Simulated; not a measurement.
# Phonon-limited resistivity of TaS2 (R-3m), part 3 of 5

Aim: how strongly do electrons couple to phonons in TaS2 (R-3m), and what resistivity does that give?

DFT PBEsol, scalar-relativistic, plane waves, PAW.

So far, coupling constant λ: step 5 (resistivity: q 2×2×2, k 6×6×6, scattering 8×8×8) 0.769. Also log mean phonon energy ħω_log (meV): step 5 14.9. The relaxed cell has a = 3.321, c = 18.419 Å (conventional setting).

### Step 6. Resistivity: q 3×3×3, k 9×9×9, scattering 12×12×12

The next rung changes the q mesh, which sets the reach of the force constants and couplings; the k mesh of the density and its response; the scattering mesh, which samples the Fermi surface.

Input file input.yaml:

```yaml
crystal:
  lattice:
    - [1.6604594015, 0.9586666824, 6.1395837912]
    - [-1.6604594015, 0.9586666824, 6.1395837912]
    - [0.0, -1.9173333648, 6.1395837912]
  atoms:
    - { symbol: Ta, position: [0.0, 0.0, 0.0] }
    - { symbol: S, position: [0.2497989852, 0.2497989852, 0.2497989852] }
    - { symbol: S, position: [0.7502010148, 0.7502010148, 0.7502010148] }
kpoints:
  mp_grid: { grid: [9, 9, 9] }
hamiltonian:
  xc: pbesol
scf:
  occupations: { method: methfessel_paxton, width: 0.2 }
output:
  eigenvalues: true
phonons:
  method: dfpt
  qmesh: [3, 3, 3]
  temperatures: { t_max: 1000, t_step: 50 }
  qpath:
    path:
      - [[0.0, 0.0, 0.0], [0.5, 0.5, 0.5], [0.81707911, 0.18292089, 0.5]]
      - [[0.5, -0.18292089, 0.18292089], [0.5, 0.0, 0.0], [0.0, 0.0, 0.0], [0.34146044, -0.34146044, 0.0]]
      - [[0.65853956, 0.0, 0.34146044], [0.5, 0.0, 0.5], [0.0, 0.0, 0.0]]
    npoints: 10
  electrical_resistivity:
    mesh: [12, 12, 12]
    temperatures: [20.0, 50.0, 77.0, 100.0, 150.0, 200.0, 300.0, 400.0, 600.0, 800.0]
  superconductivity: { mesh: [12, 12, 12] }
```

Launch:

```
$ dft run input.yaml --threads 4 --pin off --max-ram 10240MiB --backend cpu --events-out ev --progress --plain --runs-dir out
```

Numbers of over 12 decimals in the logs are rounded to 6 here.

The log of the run:

```text
[the first part of the log is left out]
  E_vxc        = -379.326815  (∫ρ·V_xc dr)
  E_paw        = -9440.914992  (= ΣΔE_a)
  E_vpaw       = -125.300990  (= ΣTr[D̂ρ^β])
  E_aug_tail   = 0.000138  (compensation charges beyond the density's cutoff)
  E_ewald      = -1465.457996
  E_core_change = 0.337545  (= ΣΔE_core)
  E_smearing   = 0.000804  (= −TS)
  E_closure    = 0.000000  (closes the sum)
  Σ components = -11579.557072   (vs F -11579.557072, Δ=0.00e0)
--- Band table (eV; the first three rows and the last of 85) ---
  k-point 0: bands = ["-58.5915", "-25.0830", "-25.0245", "-25.0245", "-4.8212", "-3.0009", "3.2102", "6.3075", "6.3075", "8.5471", "9.5555", "9.5555", "10.0689", "10.2404", "10.2404", "14.1343", "14.1343"]
  k-point 1: bands = ["-58.5898", "-25.0758", "-25.0627", "-25.0332", "-4.6279", "-2.9902", "3.4556", "5.9075", "6.3964", "8.2519", "8.6851", "8.8801", "10.0340", "10.7771", "10.9736", "13.7219", "14.0705"]
  k-point 2: bands = ["-58.5854", "-25.1583", "-25.0571", "-25.0553", "-4.1076", "-2.9488", "4.0667", "5.3777", "6.3946", "6.5084", "8.3066", "8.3824", "9.6366", "11.4905", "11.7389", "13.8438", "14.1076"]
  k-point 84: bands = ["-58.5898", "-25.0759", "-25.0627", "-25.0332", "-4.4115", "-3.3503", "4.4758", "5.4882", "6.4323", "7.2869", "8.1540", "8.8019", "10.2663", "10.9295", "11.5131", "13.7094", "14.2352"]
--- Phonons (Γ-DFPT): 4 representative perturbations + reference (Σ response iterations 16) ---
  ASR residual: 5.774e-5 → 0.000e0 eV/Å²; symmetrization residual: 6.387e-8 eV/Å²
  ASR residual per site (eV/Å²): 5.77e-5 2.46e-5 2.46e-5
  Γ frequencies (cm⁻¹): 0.00 0.00 0.00 219.07 219.07 266.37 266.37 369.64 373.48
--- Phonons (arbitrary-q DFPT): 6 irreducible q on the 3×3×3 mesh ---
  q = [0.0000, 0.0000, 0.0000] (star 1, of the zone-centre solve; hermiticity 5.37e-9, symmetrization 3.82e-14): -0.00 -0.00 -0.00 219.07 219.07 266.37 266.37 369.64 373.48
  q = [0.0000, 0.0000, 0.3333] (star 6, 6 solved perturbations on 405 of 729 k-point pairs; hermiticity 1.64e-8, symmetrization 3.52e-13): 11.46 74.65 79.21 243.03 275.77 289.53 310.36 333.09 347.50
  q = [0.0000, 0.3333, 0.3333] (star 6, 4 solved perturbations in 2268 linear systems a pass and spin channel, the states on 729 of 729 k-point pairs; hermiticity 1.65e-8, symmetrization 4.83e-13): -16.49 76.05 78.88 243.27 273.84 288.02 311.92 332.95 347.07
  q = [0.0000, 0.3333, -0.3333] (star 6, 4 solved perturbations in 2196 linear systems a pass and spin channel, the states on 729 of 729 k-point pairs; hermiticity 2.01e-8, symmetrization 1.23e-12): 91.18 95.33 98.24 298.74 301.14 302.22 326.07 326.45 330.72
  q = [0.3333, 0.3333, 0.3333] (star 2, 4 solved perturbations in 1140 linear systems a pass and spin channel, the states on 405 of 729 k-point pairs; hermiticity 1.03e-8, symmetrization 9.96e-14): 11.44 11.44 30.39 217.95 217.95 264.40 264.40 372.03 375.90
  q = [0.3333, 0.3333, -0.3333] (star 6, 6 solved perturbations on 405 of 729 k-point pairs; hermiticity 1.92e-8, symmetrization 4.67e-13): 26.35 78.14 78.62 242.57 274.90 288.08 312.62 336.33 346.25
  sum rule: each row above includes the acoustic sum rule's correction from the zone centre's row sums; it moved no ω² by more than (0.46 cm⁻¹)²
  mesh force constants: q→R imaginary residual 0.00e0; ASR residual 5.774e-5 → 0.000e0 eV/Å²; symmetrization residual 1.243e-14 eV/Å²
  interpolated dispersion: 73 rows × 9 modes
  density of states and harmonic sums: on the 24×24×24 q-mesh, interpolated from the force constants of a 3×3×3 supercell (no non-analytic term)
  largest difference from the sums on the solved wave vectors: F 1.54e-2 eV, S 3.25e-5 and C_V 1.70e-5 eV/K
  zero-point energy: 0.124114 eV/cell   skipped modes (ω ≤ 0): 206, of them read as no rigid motion or as one in doubt: 203 (1.354e-1 modes/cell left out, lowest -39.74 cm⁻¹)   left out of the sums: 1.51e-2 of the cell's modes: C_V's classical limit lies that fraction below 3 k_B per atom; for a crystal, a wire or a layer, F and S can be off by more, and a phonons.interpolated_qmesh denser along its periods is the remedy for the sampling
Error: electrical resistivity: the mode of lowest frequency at the wavevector [0.0000, -0.5000, -0.5000] is imaginary, -39.74 cm⁻¹ (written negative): the force constants describe an unstable lattice; relax the structure, enlarge phonons.supercell (under dfpt, kpoints.mp_grid), or, with a block electrical_resistivity or superconductivity, name a file of force constants under which the crystal is stable (phonons.electron_phonon_force_constants)
The harmonic force constants that this run solved are whole in <dir>
```

Elapsed: 8.5 min, on 4 threads of Arm Neoverse V2, shared host; peak memory 2 GiB.

The run ended with an error.

The program's message: “electrical resistivity: the mode of lowest frequency at the wavevector [0.0000, -0.5000, -0.5000] is imaginary, -39.74 cm⁻¹ (written negative): the force constants describe an unstable lattice; relax …”

The run stops because a mode is imaginary on the scattering mesh, where no scattering rate is defined; denser k meshes, other smearings and, between solved wavevectors, finer q meshes show whether the instability is real.

### Step 7. Resistivity: Fermi–Dirac smearing of 0.25 eV

A wider smearing, here an electronic temperature near 2,900 K, can hold a lattice whose soft mode comes from sharp features of the Fermi surface; what follows then describes hot electrons.

input.yaml: that of step 6 with these lines changed.

```diff
@@ -14,3 +14,3 @@
 scf:
-  occupations: { method: methfessel_paxton, width: 0.2 }
+  occupations: { method: fermi_dirac, width: 0.25 }
 output:
```

The log of the run:

```text
band count auto-derived: 18 (N_el = 25.0; filled up to band 13; 17 by the electrons, moments and atoms)
[...]
Crystal: 3 atoms, lattice volume = 58.639 Å³
Basis set: ecut = 420 eV, 1179 PW (Γ), exchange–correlation on 90×90×90 points (8 copies of the dense FFT grid, shifted against one another)
Bands: 18, of which v1, the nominal top of the filled ones, is band 13 counted from 1 (12 counted from 0)
Symmetry: 12 space group operations
k-points: 85 of 729
[...]
SCF iter   1: F=—  HF=-11579.700553 eV  |F-HF|=—  |Δ(HF+E_count)|=         —  Δρ=6.64e-3  dr2=5.11e-2  ethr=1.77e-3  ⟨swp⟩=5.0  Hψ=8130  notcnv=0
[...]
SCF iter   8: F=-11579.690562 eV  HF=-11579.690562 eV  |F-HF|=0.00e0  |Δ(HF+E_count)|=  5.82e-11  Δρ=1.02e-7  dr2=3.76e-12  ethr=1.00e-12  ⟨swp⟩=5.0  Hψ=7859  notcnv=0
SCF 1 converged in 8 iterations: F = -11579.690562 eV  dr2 = 3.76e-12
[...]
SCF iter   1: F=—  HF=-11579.700553 eV  |F-HF|=—  |Δ(HF+E_count)|=         —  Δρ=6.64e-3  dr2=5.11e-2  ethr=1.77e-3  ⟨swp⟩=5.0  Hψ=8130  notcnv=0
[...]
SCF iter   8: F=-11579.690562 eV  HF=-11579.690562 eV  |F-HF|=3.64e-12  |Δ(HF+E_count)|=  6.00e-11  Δρ=1.02e-7  dr2=3.80e-12  ethr=1.00e-12  ⟨swp⟩=2.0  Hψ=4542  notcnv=0
SCF 2 converged in 8 iterations: F = -11579.690562 eV  dr2 = 3.80e-12
[...]
SCF converged after 8 iterations
Free energy (F): -11579.690562 eV
[...]
Internal energy: -11579.441407 eV  (E = F + TS)
E sigma→0 (E₀):  -11579.565985 eV
Entropy (-TS):   -0.249155 eV (-83.052 meV/atom)
Fermi energy:    10.027623 eV
[...]
--- Band table (eV; the first three rows and the last of 85) ---
  k-point 0: bands = [... 9 lower, 8.5418, 9.5492, 9.5492, 10.0854, 10.2647, 10.2647, 14.1421, 14.1421, ... 1 higher]
  k-point 1: bands = [... 9 lower, 8.2531, 8.6797, 8.8826, 10.0523, 10.7916, 10.9896, 13.7320, 14.0794, ... 1 higher]
  k-point 2: bands = [... 9 lower, 6.5157, 8.3092, 8.3763, 9.6542, 11.5058, 11.7568, 13.8570, 14.1186, ... 1 higher]
  k-point 84: bands = [... 9 lower, 7.2860, 8.1544, 8.8035, 10.2853, 10.9466, 11.5264, 13.7184, 14.2437, ... 1 higher]
[...]
ASR residual: 2.578e-3 → 0.000e0 eV/Å²; symmetrization residual: 1.171e-7 eV/Å²
  ASR residual per site (eV/Å²): 2.58e-3 8.92e-5 8.92e-5
  Γ frequencies (cm⁻¹): 0.00 0.00 0.00 210.27 210.27 262.80 262.80 365.52 365.63
--- Phonons (arbitrary-q DFPT): 6 irreducible q on the 3×3×3 mesh ---
[...]
interpolated dispersion: 73 rows × 9 modes
[...]
--- Electrical resistivity: potentials and phonons of a 3×3×3 supercell ---
[...]
at the Fermi level of each mesh (of a tensor a third of its trace):
[...]
12×12×12                     0.8740              4.6055    1.2686    1.9359          10.320
          6×6×6                     0.7975              4.1794    1.2745    1.7963          10.264
          3×3×3                     0.7458              2.2215    0.8926    1.0951          16.883
  resistivity on the deck's mesh, µΩ·cm:
[...]
20.00      1.8347e0              no     4.3353e-1     4.3353e-1      4.6370e0        3.4794e0          1.8615e0
     50.00      2.1715e1              no      7.4914e0      7.4914e0      5.0161e1        2.6440e1          2.0112e1
     77.00      4.1650e1              no      1.4525e1      1.4525e1      9.5898e1        4.8375e1          3.8448e1
    100.00      5.8824e1              no      2.0429e1      2.0429e1      1.3562e2        6.7303e1          5.4344e1
    150.00      9.6932e1              no      3.3313e1      3.3313e1      2.2417e2        1.0894e2          8.9728e1
    200.00      1.3498e2              no      4.6102e1      4.6102e1      3.1273e2        1.5040e2          1.2509e2
    300.00      2.0967e2              no      7.1178e1      7.1178e1      4.8665e2        2.3215e2          1.9450e2
    400.00      2.8340e2              no      9.5710e1      9.5710e1      6.5879e2        3.1339e2          2.6299e2
    600.00      4.3176e2              no      1.4371e2      1.4371e2      1.0079e3        4.7830e2          4.0089e2
    800.00      5.8260e2              no      1.9055e2      1.9055e2      1.3667e3        6.4807e2          5.4133e2
[...]
not converged in the mesh (λ_tr; the resistivity at 20 K by 18.67 %; the resistivity at 50 K by 25.17 %; the resistivity at 77 K by 27.64 %; the resistivity at 100 K by 29.22 %; the resistivity at 150 K by 31.39 %; the resistivity at 200 K by 32.55 %; the resistivity at 300 K by 33.65 %; the resistivity at 400 K by 33.66 %; the resistivity at 600 K by 31.91 %; the resistivity at 800 K by 29.07 %): between neighbour [...]
  vibrations of 27 cells: unjudged by the run; compare a larger repeat
[...]
at the force constants' own smearing the fine mesh and the k-points of their solves give squared frequencies that differ by 1.8 % of the larger at the most, at (0, 0, 0)
--- Superconductivity: potentials and phonons of a 3×3×3 supercell ---
           mesh         λ    ħω_log (meV)  μ* declared at (meV)
       12×12×12    1.2686          10.320               17.569
          6×6×6    1.2745          10.264               16.734
          3×3×3    0.8926          16.883               25.083
  λ by the species' shares of the modes' patterns: Ta 0.9593, S 0.3093
  with the Fermi level up to 46.1 meV (the hardest mode) off, states and modes as they are: density of states 0.6699 to 0.8740 /eV of one spin and cell, λ 1.1555 to 1.3124
[...]
0.08     12.270        13.854        12.738        10.964        13.398        12.811         12.772
      0.10     11.456        12.780        11.598         9.988        12.311        11.850         11.815
      0.12     10.645        11.757        10.527         9.060        11.294        10.933         10.905
      0.13     10.242        11.262        10.017         8.614        10.810        10.491         10.468
      0.14      9.841        10.776         9.523         8.180        10.343        10.060         10.041
      0.16      9.047         9.832         8.582         7.347         9.454         9.230          9.222
      0.20      7.494         8.047         6.881         5.827         7.853         7.695          7.714
  isotope coefficients −∂ln Tc/∂ln M under μ* = 0.13, the force constants as they are, of the isotropic transitions restricted to the Fermi surface and over the full bandwidth: Ta 0.412 and 0.396, S 0.046 and 0.040
  gaps at the Fermi level over the full bandwidth under μ* = 0.1, 2.962 K: 1.421 to 2.531 meV
[...]
converged in the mesh: between neighbouring meshes, the two finest first, λ moves by 0.47 % and 29.97 % and the anisotropic transition temperature over the full bandwidth at μ* = 0.13 by 2.48 % and 32.01 %; converged means that the two finest part by at most 2.00 % and 5.00 %
  vibrations of 27 cells: unjudged by the run; compare a larger repeat
[...]
```

It took 15 min on 4 threads; peak memory 4.5 GiB; 60 min of CPU time.

Numbers from this step:

```yaml
zero_point_energy: 0.1252 eV/cell
highest_frequency_solved_or_plainly_interpolated: 373 cm⁻¹
debye_temperature_second_moment: 467 K
resistivity_at_300_k: 209.7 μΩ cm, mean of the axes
coupling_constant_lambda: 1.269
density_of_states_at_the_fermi_level: 0.874 states/eV a spin and cell
log_mean_phonon_energy_omega_log: 10.32 meV
transport_coupling_constant_lambda_tr: 2.222, 2.222, 1.363 (xx, yy, zz)
drude_plasma_energy: 5.521, 5.521, 1.635 eV (xx, yy, zz)
resistivity_times_mean_free_path: 9.906, 9.906, 78.72 × 10⁻¹⁶ Ω m² (xx, yy, zz)
second_moment_phonon_energy_omega: 17.57 meV
```

Solved on the 3×3×3 mesh alone; all other wavevectors are interpolated. The phonon branches at the labelled points (cm⁻¹):

| point | branch 1 | branch 2 | branch 3 | branch 4 | branch 5 | branch 6 | branch 7 | branch 8 | branch 9 |
| --- | --- | --- | --- | --- | --- | --- | --- | --- | --- |
| Γ | 0 | 0 | 0 | 210 | 210 | 263 | 263 | 366 | 366 |
| T | 14 | 14 | 35 | 210 | 210 | 262 | 262 | 363 | 373 |
| H2 | 86 | 87 | 92 | 292 | 299 | 302 | 325 | 326 | 333 |
| jump to H0 | 86 | 87 | 92 | 292 | 299 | 302 | 325 | 326 | 333 |
| L | 51 | 87 | 90 | 244 | 286 | 304 | 319 | 340 | 352 |
| Γ | 0 | 0 | 0 | 210 | 210 | 263 | 263 | 366 | 366 |
| S0 | 86 | 88 | 91 | 292 | 300 | 302 | 325 | 326 | 332 |
| jump to S2 | 86 | 88 | 91 | 292 | 300 | 302 | 325 | 326 | 332 |
| F | 51 | 87 | 90 | 243 | 286 | 304 | 317 | 341 | 352 |
| Γ | 0 | 0 | 0 | 210 | 210 | 263 | 263 | 366 | 366 |

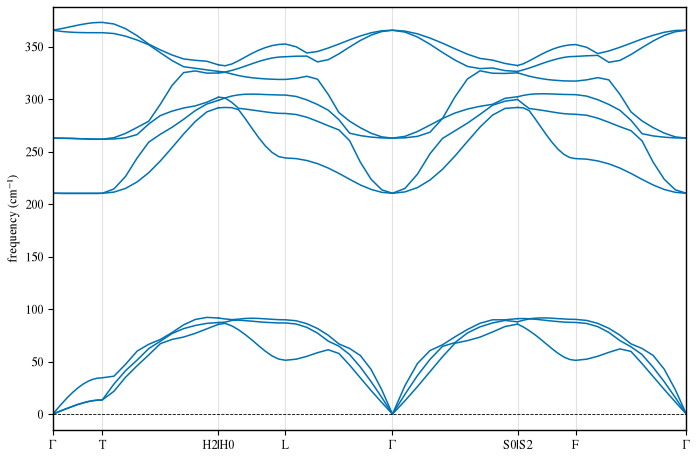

Phonon branches along the path.

The Eliashberg function α²F has structure finer than the step of the table below, so its rows give means over 2.5 meV, whole bins alone (the curve runs from 0.18 to 45.9 meV). Peaks (meV: height): α²F 7.03: 1.10, 34.77: 0.290, 39.81: 0.569, 41.98: 0.616, 45.58: 0.495; α²F tr 7.03: 1.91, 34.77: 0.352, 39.81: 0.584, 41.98: 0.732.

The Eliashberg function α²F by phonon energy; means over each step:

| phonon energy (meV) | α²F | α²F tr |
| --- | --- | --- |
| 2.5 | 0.00461 | 0.00297 |
| 5.0 | 0.0978 | 0.179 |
| 7.5 | 0.886 | 1.54 |
| 10.0 | 0.536 | 0.750 |
| 12.5 | 0.181 | 0.249 |
| 15.0 | 0 | 0 |
| 17.5 | 0 | 0 |
| 20.0 | 0 | 0 |
| 22.5 | 0 | 0 |
| 25.0 | 9.7e-4 | 0.00111 |
| 27.5 | 0.0728 | 0.0966 |
| 30.0 | 0.160 | 0.195 |
| 32.5 | 0.209 | 0.213 |
| 35.0 | 0.227 | 0.261 |
| 37.5 | 0.123 | 0.158 |
| 40.0 | 0.215 | 0.226 |
| 42.5 | 0.468 | 0.513 |

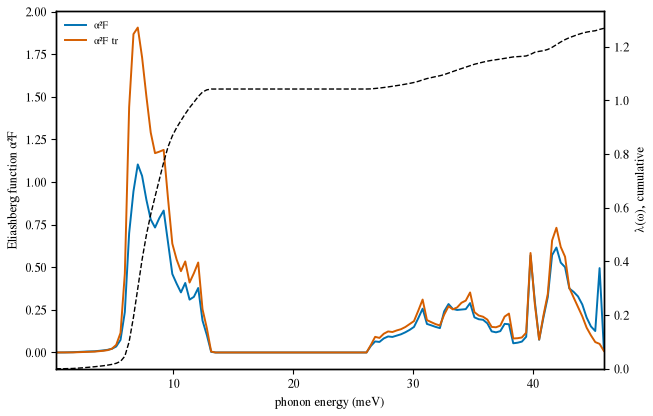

Eliashberg function α²F, plotted against phonon energy. The dashed line is the running λ.

Phonon-limited, linearised Boltzmann equation on a 12x12x12 mesh. The resistivity by temperature; values in μΩ cm:

| temperature (K) | along x | along z |
| --- | --- | --- |
| 20 | 0.433 | 4.64 |
| 50 | 7.49 | 50.2 |
| 77 | 14.5 | 95.9 |
| 100 | 20.4 | 136 |
| 150 | 33.3 | 224 |
| 200 | 46.1 | 313 |
| 300 | 71.2 | 487 |
| 400 | 95.7 | 659 |
| 600 | 144 | 1008 |
| 800 | 191 | 1367 |

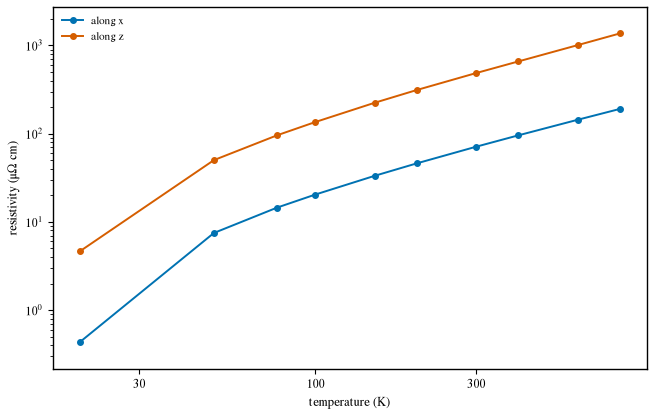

Resistivity, plotted against temperature.

Resistivity, by row:

| T (K) | ρ_xx (μΩ cm) | ρ_yy | ρ_zz | ρ by Ziman's lowest order, mean | ρ by relaxation times, mean | within 2 % of the coarser mesh |
| --- | --- | --- | --- | --- | --- | --- |
| 20 | 0.4335 | 0.4335 | 4.637 | 3.479 | 1.861 | no |
| 50 | 7.491 | 7.491 | 50.16 | 26.44 | 20.11 | no |
| 77 | 14.53 | 14.53 | 95.9 | 48.37 | 38.45 | no |
| 100 | 20.43 | 20.43 | 135.6 | 67.3 | 54.34 | no |
| 150 | 33.31 | 33.31 | 224.2 | 108.9 | 89.73 | no |
| 200 | 46.1 | 46.1 | 312.7 | 150.4 | 125.1 | no |
| 300 | 71.18 | 71.18 | 486.7 | 232.2 | 194.5 | no |
| 400 | 95.71 | 95.71 | 658.8 | 313.4 | 263 | no |
| 600 | 143.7 | 143.7 | 1008 | 478.3 | 400.9 | no |
| 800 | 190.6 | 190.6 | 1367 | 648.1 | 541.3 | no |

Some points of the scattering mesh along the symmetry lines, up to three branches each (those of largest λ), at most 39 rows; the frequencies are those of the scattering step, which can differ from the solved and plainly interpolated ones; single rows converge slowly. Mode couplings:

| q1 | q2 | q3 | branch | ħω (meV) | λ_q | half width (meV) |
| --- | --- | --- | --- | --- | --- | --- |
| 0.3333 | 0.3333 | 0.3333 | 1 | 1.42 | 0.342 | 0.0019 |
| 0.3333 | 0.3333 | 0.3333 | 2 | 1.42 | 0.342 | 0.0019 |
| 0.3333 | 0.3333 | 0.3333 | 3 | 3.74 | 0.071 | 0.00273 |
| 0.4167 | 0 | 0 | 2 | 11.46 | 0.128 | 0.0462 |
| 0.4167 | 0 | 0 | 4 | 30.39 | 0.0418 | 0.106 |
| 0.4167 | 0 | 0 | 8 | 42.13 | 0.028 | 0.136 |
| 0.0833 | 0 | 0 | 1 | 1.94 | 0.211 | 0.00219 |
| 0.0833 | 0 | 0 | 3 | 5.35 | 0.928 | 0.073 |
| 0.0833 | 0 | 0 | 9 | 45.6 | 0.614 | 3.5 |
| 0.3333 | 0 | 0.3333 | 1 | 7.44 | 1.26 | 0.191 |
| 0.3333 | 0 | 0.3333 | 3 | 9.91 | 0.121 | 0.0326 |
| 0.3333 | 0 | 0.3333 | 9 | 43.03 | 0.0488 | 0.248 |

The Eliashberg function α²F has structure finer than the step of the table below, so its rows give means over 2.5 meV, whole bins alone (the curve runs from 0.18 to 45.9 meV). Peaks (meV: height): α²F 7.03: 1.10, 34.77: 0.290, 39.81: 0.569, 41.98: 0.616, 45.58: 0.495; Ta 7.03: 1.01; S 7.39: 0.099, 30.81: 0.240, 34.77: 0.280, 39.81: 0.563, 41.98: 0.568, 45.58: 0.491.

Table of Eliashberg function α²F by phonon energy; means over each step:

| phonon energy (meV) | α²F | Ta | S |
| --- | --- | --- | --- |
| 2.5 | 0.00461 | 0.00345 | 0.00116 |
| 5.0 | 0.0978 | 0.0850 | 0.0128 |
| 7.5 | 0.886 | 0.807 | 0.0791 |
| 10.0 | 0.536 | 0.491 | 0.0446 |
| 12.5 | 0.181 | 0.163 | 0.0174 |
| 15.0 | 0 | 0 | 0 |
| 17.5 | 0 | 0 | 0 |
| 20.0 | 0 | 0 | 0 |
| 22.5 | 0 | 0 | 0 |
| 25.0 | 9.7e-4 | 2.2e-4 | 7.5e-4 |
| 27.5 | 0.0728 | 0.0114 | 0.0614 |
| 30.0 | 0.160 | 0.0129 | 0.147 |
| 32.5 | 0.209 | 0.00692 | 0.202 |
| 35.0 | 0.227 | 0.0102 | 0.217 |
| 37.5 | 0.123 | 0.00729 | 0.116 |
| 40.0 | 0.215 | 0.00594 | 0.209 |
| 42.5 | 0.468 | 0.0372 | 0.431 |

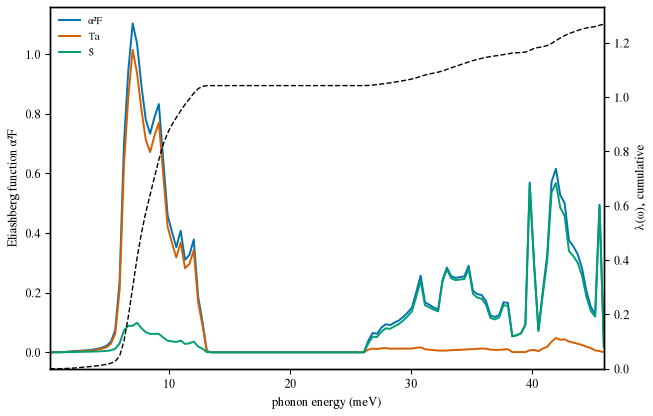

Eliashberg function α²F against phonon energy. The dashed line is the running λ.

λ by element:

| share in the modes' patterns | λ |
| --- | --- |
| Ta | 0.9593 |
| S | 0.3093 |

λ by pair of elements:

| motions of the sites of | λ |
| --- | --- |
| Ta-Ta | 1.176 |
| Ta-S | -0.4399 |
| S-S | 0.5322 |

Largest shares of lambda; single rows converge slowly. Strongest modes:

| q1 | q2 | q3 | star | branch | ħω (meV) | λ_q | half width (meV) |
| --- | --- | --- | --- | --- | --- | --- | --- |
| 0 | 0.08333 | -0.25 | 12 | 1 | 6.246 | 1.637 | 0.1754 |
| 0 | 0.08333 | 0.3333 | 12 | 1 | 6.24 | 1.624 | 0.1737 |
| 0.08333 | 0.1667 | -0.1667 | 12 | 1 | 6.286 | 1.623 | 0.1761 |
| 0.08333 | -0.25 | -0.1667 | 12 | 1 | 6.342 | 1.595 | 0.1762 |
| 0.08333 | 0.1667 | 0.4167 | 12 | 1 | 6.279 | 1.588 | 0.1719 |
| 0 | 0.25 | 0.3333 | 12 | 1 | 6.402 | 1.574 | 0.1771 |
| 0.08333 | 0.3333 | 0.4167 | 12 | 1 | 6.454 | 1.565 | 0.179 |
| 0.1667 | 0.4167 | -0.5 | 12 | 1 | 6.491 | 1.548 | 0.1791 |

(Part 3 of 5 ends here.)

[Logs are printed without paths, hosts, clocks, repeated set-up lines and the standing remarks that a program may print on its own settings, such as how far it seeks lower states.]

[Hosts, paths, dates, database ids (printed as entryN), source tags and the programs' standing remarks are cut or masked in the printed files.]
